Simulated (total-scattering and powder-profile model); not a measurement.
# What X-rays and neutrons weigh differently in CaGaN

CaGaN, tetragonal, space group P4/nmm (No. 129), with a = 3.570 Å and c = 7.558 Å. Both functions were computed from this structure, cut at Q = 22 Å⁻¹.

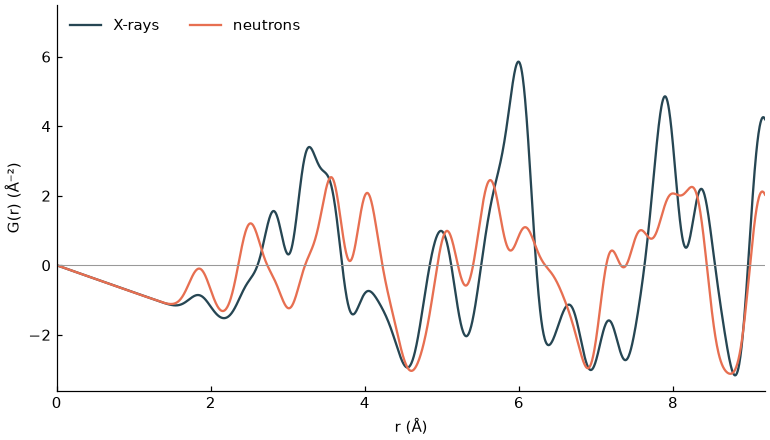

Every pair of atoms contributes at the same distance to both curves, but not with the same weight, since it counts by the product of what both atoms scatter. N–N pairs, nearest at 3.57 Å, have a weight of 0.13 with X-rays and 1.73 with neutrons (1 would be a pair of average scatterers). X-rays weigh atoms by their electrons (Ga 31, Ca 20 and N 7), neutrons by nuclear scattering lengths (Ga 7.3 fm, Ca 4.7 fm and N 9.4 fm).
